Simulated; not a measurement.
# Bands by layer and vacuum level of the (110) face of bcc W (8-atom slab), part 3 of 3

How far below the vacuum do the levels of the (110) face of bcc W (8-atom slab) lie, and where along the normal do they sit? Spin–orbit coupling is left out of the bands unless a step names it.

What experiments report for this system:
- Work function, clean W(110), literature thermionic value: 5.25 eV (thermionic emission (literature); single crystal used for calibration; Literature thermionic value used here to calibrate the spectrometer). Quoted in “Viable thermionic emission from graphene-covered metals”, 2012, arxiv:1204.5260.
- Band energy, binding energy below Fermi level of the linear surface-band crossing at kx = 0.80 A^-1, ky = 0 (a figure caption prints 0.84 eV instead): 0.96 eV (spin-resolved time-of-flight momentum microscopy (ARPES); clean W(110) single-crystal surface; Paper is inconsistent: a figure caption reportedly prints 0.84 eV for this crossing; described as an anomalous surface resonance.). “Spin texture of time-reversal symmetry invariant surface states on W(110)”, 2016, pmc:4942615.
- Relaxation, clean W(110), change of first interlayer spacing d12: -3.1 % (earlier experiment quoted in table; clean W(110) surface; quoted from earlier experiment; caption says percentage is of the bulk lattice constant, not explicitly of the interlayer spacing). Quoted in “Strain relaxation in small adsorbate islands: O on W(110)”, 2008, arxiv:0804.3953.

DFT, PBEsol, plane-wave PAW, default files, scalar-relativistic.

So far: The starting structure; Relaxing the atoms; Bands by layer.

In doubt: too few empty bands were carried (step 2), so the values of those runs are not to be relied on.

**3. Bands by layer (continued)**

Shapes are the site's partial DOS without matrix elements, which overweights lines from ligand s bands. Table of intensity, W L-beta5 by emission energy less the core level's binding energy, zero at the Fermi level; read off at these points:

```tsv
emission energy less the core level's binding energy (eV)	intensity, W L-beta5 (% of the unpolarised maximum)
-11.00	13.7
-10.50	15.6
-10.00	17.8
-9.50	20.6
-9.00	23.9
-8.50	27.9
-8.00	32.8
-7.50	38.6
-7.00	45.4
-6.50	53.2
-6.00	61.6
-5.50	70.2
-5.00	78.6
-4.50	86.3
-4.00	92.8
-3.50	97.5
-3.00	99.8
-2.82	100.0
-2.50	99.3
-2.00	95.8
-1.50	89.7
-1.00	81.4
-0.50	72.0
0.00	62.2
0.50	52.9
1.00	44.5
```

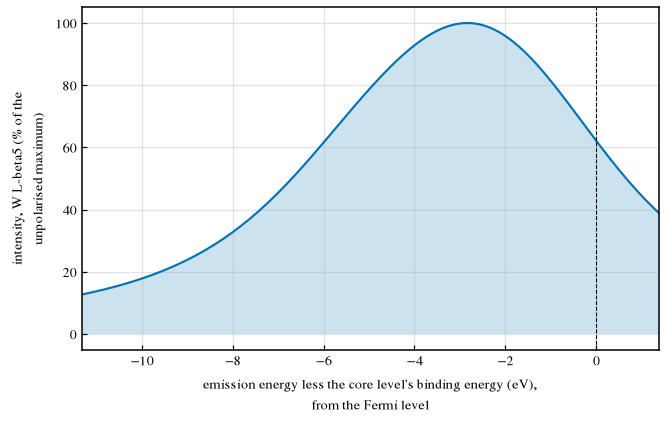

Intensity, W L-beta5, plotted against emission energy less the core level's binding energy.

Shapes are the site's partial DOS without matrix elements, which overweights lines from ligand s bands. Emission peaks, by row:

```tsv
line	energy (eV)	height (%)
W L-beta5	-2.85	100
```

Recipe: projected DOS times atomic cross section and asymmetry factor (linear light, 0° from the polarisation), occupied states only, Fermi edge at 20 K, a Lorentzian width of 0.2 eV growing by 0.08 eV per eV of binding energy, and a resolution of 0.35 eV. Each atom is damped by exp[−depth/(λ cos θ)], θ = 75° from the normal, λ from the universal curve. Curves are cut 10 eV under the photon energy, above any shell that the free atom's threshold puts out of reach, or at the lower edge of the window: 11.2 eV at 21.2 eV, 11.3 eV at 60 eV, 11.3 eV at 1486.7 eV, 11.3 eV at 8047.8 eV and 11.3 eV at 9251.7 eV. A star in tables and legends marks shells that hold the states left over by the projection (2.2 % of the filled ones), a stand-in for orbitals that the files don't project on. Matrix elements of the solid and inelastic losses aren't modelled, nor non-dipole terms, which matter above 3 keV.

How the area divides among the shells (%):

```tsv
shell	21.2 eV	60 eV	1486.7 eV	8047.8 eV	9251.7 eV
W 6s	0.1	0.5	3.6	13.2	15.5
W 5d	99.5	99.4	96.1	85.9	83.5
```

Regions along c: top from 20.3 to 27.5 Å, middle from 12.6 to 19.1 Å.

States with weight above 0.08 nearest the zero at (½,0) of the zone, within the window kept, -8.0 to 0.4 eV (levels that the program groups as degenerate share a row):

```tsv
E (eV)	weight, total	weight, top	weight, middle
-4.01	1.00	0.24	0.43
-3.52	1.00	0.13	0.57
-3.11	1.00	0.31	0.20
-2.94	1.00	0.24	0.33
-2.31	1.00	0.30	0.37
-1.74	1.00	0.26	0.34
-1.20	1.00	0.23	0.43
-0.43	1.00	0.20	0.51
0.21	1.00	0.16	0.48
0.26	1.00	0.22	0.35
```

States with weight above 0.08 nearest the zero at Γ of the zone, within the window kept, -8.0 to 0.4 eV (levels that the program groups as degenerate share a row):

```tsv
E (eV)	weight, total	weight, top	weight, middle
-1.42	1.00	0.39	0.11
-1.36	1.00	0.12	0.66
-1.27	1.00	0.21	0.41
-1.20	1.00	0.14	0.56
-1.18	1.00	0.39	0.14
-1.18	1.00	0.43	0.07
-0.81	1.00	0.31	0.20
-0.56	1.00	0.25	0.43
-0.05	1.00	0.31	0.38
0.37	1.00	0.40	0.10
```

States with weight above 0.08 nearest the zero at (0,½) of the zone, within the window kept, -8.0 to 0.4 eV (levels that the program groups as degenerate share a row):

```tsv
E (eV)	weight, total	weight, top	weight, middle
-5.90	2.00	0.57	0.42
-5.35	2.00	0.50	0.90
-4.72	2.00	0.63	0.50
-3.57	2.00	0.22	1.24
-3.44	2.00	0.35	0.73
-3.18	2.00	0.66	0.60
-2.98	2.00	0.71	0.44
-1.91	2.00	0.46	0.78
-1.14	2.00	0.54	0.59
-0.11	2.00	0.39	1.05
```

States with weight above 0.08 nearest the zero at (½,½) of the zone, within the window kept, -8.0 to 0.4 eV (levels that the program groups as degenerate share a row):

```tsv
E (eV)	weight, total	weight, top	weight, middle
-5.90	2.00	0.57	0.42
-5.35	2.00	0.50	0.90
-4.72	2.00	0.63	0.50
-3.57	2.00	0.22	1.24
-3.44	2.00	0.35	0.73
-3.18	2.00	0.66	0.60
-2.98	2.00	0.71	0.44
-1.91	2.00	0.46	0.78
-1.14	2.00	0.54	0.59
-0.11	2.00	0.39	1.05
```

The largest force component on a free atom is 0.012 eV/Å, so the atoms are at rest for these settings too. At the Fermi level the DOS is 4.58 states/eV a cell, and on the broadened curves W 5d holds 85 % of the total there.

**4. Results**

| Property | Result |
| --- | --- |
| work function | 4.88 eV |
| W 5d centre of the filled part above −10 eV, from the plotted curve, middle | -3.19 eV |
| W 5d centre of the filled part above −10 eV, from the plotted curve, layer 3 | -3.20 eV |
| W 5d centre of the filled part above −10 eV, from the plotted curve, layer 1 | -2.47 eV |

What this shows: The Fermi level of the (110) face of bcc W (8-atom slab) lies 4.88 eV below the vacuum. No level with weight over 0.3 between −3.0 and 0.4 eV at the labelled points has over 36 % of its weight in the top region and under 6 % in the middle, the test used here for a surface state; levels near these limits can still be surface states of a thicker slab. At 21.2 eV the valence spectrum has its highest listed peaks within 10.8 eV at 1.9 eV (W 5d), 3.0 eV (W 5d) and 4.5 eV (W 5d). At 1486.7 eV the valence spectrum has its highest listed peaks within 10.9 eV at 1.9 eV (W 5d), 3.0 eV (W 5d) and 4.6 eV (W 5d). The shell named is the one with most of the intensity, cross sections included, not always the one with most states there. In the main run, from 1486.7 eV towards hard X-rays the W 6s share grows by 12 points, as its cross section falls more slowly with photon energy than those of the shells it gains on. Against experiment, the work function is 4.88 eV here and 5.25 eV measured (quoted in “Viable thermionic emission from graphene-covered metals”, 2012, arxiv:1204.5260), 0.37 eV lower in the calculation. Papers on this face give 5.22 to 5.25 eV, so a single measurement carries that much doubt. Small or evenly spaced maxima in the DOS and spectra can be ripples of the k-mesh or the slab's few quantum-well levels. Spin–orbit coupling is left out, which matters for the heavy atoms here.

Wall times of the underlying runs (PBEsol, W, 8 atoms, cutoff 420 eV), all on 4 threads of Arm Neoverse V1, shared host:

| run | k-mesh | wall time |
| --- | --- | --- |
| relaxation of atoms | 18×18×1 | 98 s |
| SCF, states at listed k-points, fields at the nuclei and DOS | 24×24×1 | 55 s |

[Logs are printed without paths, hosts, clocks, repeated set-up lines and the standing remarks that a program may print on its own settings, such as how far it seeks lower states.]

[Hosts, paths, dates, database ids (printed as entryN), source tags and the programs' standing remarks are cut or masked in the printed files.]

[Maps of the electrostatic potential energy from the program leave out the sawtooth potential of an applied field or a dipole correction, so their vacuum need not be flat; work functions include it.]
